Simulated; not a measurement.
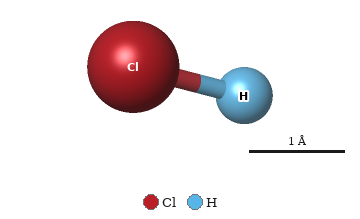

Figure 1. The starting structure (ball-and-stick view, seen at a tilt). Bond lengths as drawn: Cl–H 1.37 Å.

Run report: HCl, geometry relaxation

HCl, computed with RKS PBE0-D4/def2-TZVP.

Figures and captions count atoms from 1; the log counts them from 0 in places.

**The program's output**
```
Functional definition: PBE0
  name "PBE0"
  cite "Adamo & Barone, J. Chem. Phys. 110, 6158 (1999) doi:10.1063/1.478522"
  cite "Perdew, Burke & Ernzerhof, Phys. Rev. Lett. 77, 3865 (1996) doi:10.1103/PhysRevLett.77.3865"
  parent pbe
  parameter a = 0.25
  parameter kappa = 0.804
  parameter beta = 0.06672455060314922
  exchange = (1 - a)*pbe_x(kappa = kappa, mu = beta*pi^2/3) + a*exact_x
  correlation = pbe_c(beta = beta)
312 factors; their error is unknown
mean field evaluation 1: about -12534.9299 eV, gradient 9.5e0 eV
mean field evaluation 2: about -12534.9851 eV, gradient 9.6e0 eV
mean field evaluation 4: about -12535.1703 eV, gradient 2.6e-1 eV
mean field evaluation 8: about -12535.2093 eV, gradient 7.6e-4 eV
mean field -12535.20929139 eV, -460.6604447885 hartree, gradient 4.5e-5 eV, S^2 0.000000; 0 other end points of the search recorded, 0 dependent functions left out
the calculation of the forces begins
reference -12535.20930724 eV, -460.6604453712 hartree; 9, 9 occupied and 34, 34 virtual orbitals, 312 factors
relax step   1: F+E_penalty+E_count = -12535.21393305 eV  Δ(F+E_penalty+E_count) = +0.000e0 eV  max|allowed force component| = 2.069e0 eV/Å  Δτ_max = 0.0000 Å  (21 SCF iters, accepted)
these checks for a lower state are left out or cut short: starts, cluster_reference, orbital_swaps, neighbouring_geometries, increment
312 factors; their error is unknown
mean field evaluation 16: about -12535.3020 eV, gradient 1.1e-5 eV
mean field -12535.30201551 eV, -460.6638523373 hartree, gradient 8.6e-6 eV, S^2 0.000000; 0 other end points of the search recorded, 0 dependent functions left out
the calculation of the forces begins
reference -12535.30203102 eV, -460.6638529072 hartree; 9, 9 occupied and 34, 34 virtual orbitals, 312 factors
relax step   2: F+E_penalty+E_count = -12535.30661704 eV  Δ(F+E_penalty+E_count) = -9.268e-2 eV  max|allowed force component| = 8.398e-1 eV/Å  Δτ_max = 0.0286 Å  (24 SCF iters, accepted)
these checks for a lower state are left out or cut short: starts, cluster_reference, orbital_swaps, neighbouring_geometries, increment
312 factors; their error is unknown
mean field -12535.31613456 eV, -460.6643712026 hartree, gradient 9.9e-6 eV, S^2 0.000000; 0 other end points of the search recorded, 0 dependent functions left out
the calculation of the forces begins
reference -12535.31614988 eV, -460.6643717657 hartree; 9, 9 occupied and 34, 34 virtual orbitals, 312 factors
relax step   3: F+E_penalty+E_count = -12535.32070889 eV  Δ(F+E_penalty+E_count) = -1.409e-2 eV  max|allowed force component| = 1.348e-1 eV/Å  Δτ_max = 0.0176 Å  (25 SCF iters, accepted)
these checks for a lower state are left out or cut short: starts, cluster_reference, orbital_swaps, neighbouring_geometries, increment
312 factors; their error is unknown
mean field evaluation 32: about -12535.3165 eV, gradient 9.6e-6 eV
mean field -12535.31645841 eV, -460.6643831038 hartree, gradient 1.0e-5 eV, S^2 0.000000; 0 other end points of the search recorded, 0 dependent functions left out
the calculation of the forces begins
reference -12535.31647375 eV, -460.6643836677 hartree; 9, 9 occupied and 34, 34 virtual orbitals, 312 factors
relax step   4: F+E_penalty+E_count = -12535.32103628 eV  Δ(F+E_penalty+E_count) = -3.274e-4 eV  max|allowed force component| = 1.399e-3 eV/Å  Δτ_max = 0.0022 Å  (26 SCF iters, accepted)
```

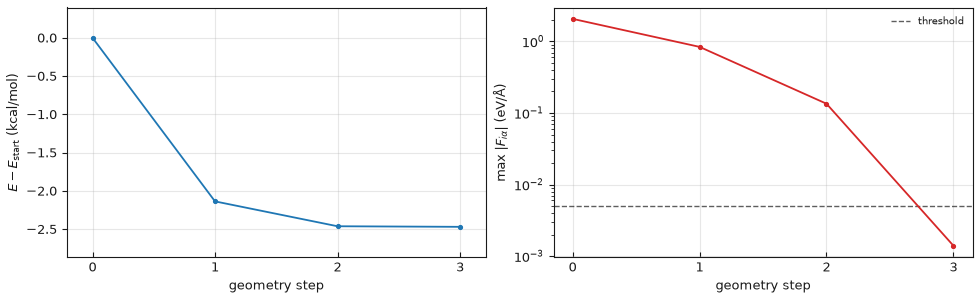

Figure 2. Progress of the relaxation, step by step (the first geometry is step 0 here and step 1 in the log).

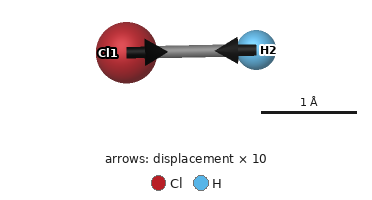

Figure 3. The starting structure with the displacements as black arrows, magnified 10 times (ball-and-stick view, seen at a tilt). The two geometries are laid on each other by the best rigid fit. The largest moves after the best rigid fit, 0.044 Å, are those of Cl1 and H2. Largest moves by element: H 0.044 Å, Cl 0.044 Å. Distances before and after: Cl1–H2 1.367 → 1.279 Å. After 3 geometry steps the energy has fallen by 2.47 kcal/mol. Largest force component: 2.1 eV/Å at the start, 0.0014 eV/Å at the end. (Atoms are counted from 1 in the order of the input.)

```
312 factors; their error is unknown
mean field -12535.31645841 eV, -460.6643831038 hartree, gradient 1.0e-5 eV, S^2 0.000000; 1 other end points of the search recorded, 0 dependent functions left out
the calculation of the forces begins
reference -12535.31647375 eV, -460.6643836677 hartree; 9, 9 occupied and 34, 34 virtual orbitals, 312 factors
Total energy: -12535.32105162 eV, -460.6645519014 hartree
Atom 0 at     2.804296    -1.193248     0.044112 Å, force     0.001399    -0.000601     0.000030 eV/Å
Atom 1 at     1.629572    -0.688502     0.018768 Å, force    -0.001399     0.000601    -0.000030 eV/Å
Dipole moment:    -0.241228     0.103649    -0.005204 e Å
```

**Trajectory as extended XYZ (Å, eV, eV/Å), 4 frames, from step=1 to step=4**
```
2
Properties=species:S:1:pos:R:3:forces:R:3 step=1 energy=-12535.21393
Cl    2.8447   -1.2106    0.0450   -2.0686   0.8888  -0.0446
H     1.5892   -0.6711    0.0179    2.0686  -0.8888   0.0446
2
Properties=species:S:1:pos:R:3:forces:R:3 step=2 energy=-12535.30662
Cl    2.8184   -1.1993    0.0444   -0.8398   0.3608  -0.0181
H     1.6155   -0.6824    0.0185    0.8398  -0.3608   0.0181
2
Properties=species:S:1:pos:R:3:forces:R:3 step=3 energy=-12535.32071
Cl    2.8023   -1.1924    0.0441    0.1348  -0.0579   0.0029
H     1.6316   -0.6894    0.0188   -0.1348   0.0579  -0.0029
2
Properties=species:S:1:pos:R:3:forces:R:3 step=4 energy=-12535.32104
Cl    2.8043   -1.1932    0.0441    0.0014  -0.0006   0.0000
H     1.6296   -0.6885    0.0188   -0.0014   0.0006   0.0000
```

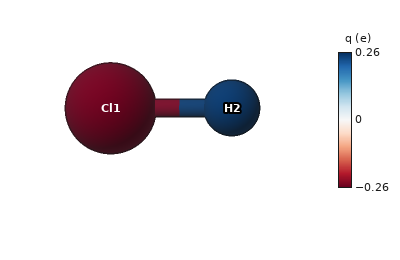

Figure 4. Mulliken charges, as the colour of each atom (ball-and-stick view, seen on its broad side; atoms are numbered from 1 in the order of the input). By element: Cl −0.25 and H +0.25 e.

This output came from the following input.

**Input**
```yaml
crystal:
  periodic: [false, false, false]
  atoms:
    - {symbol: Cl, position_ang: [2.844700, -1.210609, 0.044984]}
    - {symbol: H, position_ang: [1.589168, -0.671141, 0.017896]}
basis:
  gaussian: {orbitals: def2-TZVP}
hamiltonian: {xc: pbe0, dispersion: d4}
relax: {f_tol: 0.005, max_steps: 200}
```

Launch command:
```bash
dft run in.yaml --threads 4 --pin off --events-out ev --progress --plain --max-ram 66560MiB --backend cpu
```

**Summary**

- outcome: converged
- total energy: −12535.3211 eV
- mean-field energy: −12535.3165 eV
- dispersion energy: −0.0046 eV
- SCF solution under orbital rotations: stable
- largest force (length of the vector) at the end: 0.002 eV/Å
- dipole moment: 1.26 D
- hardware: 4 CPU threads, shared host
- wall time: 0.75 s (CPU time 1.9 s)
- peak memory: 0.89 GiB

Hardware: 4 threads of AMD EPYC 7R13. The machine was shared, and the program was a development build.
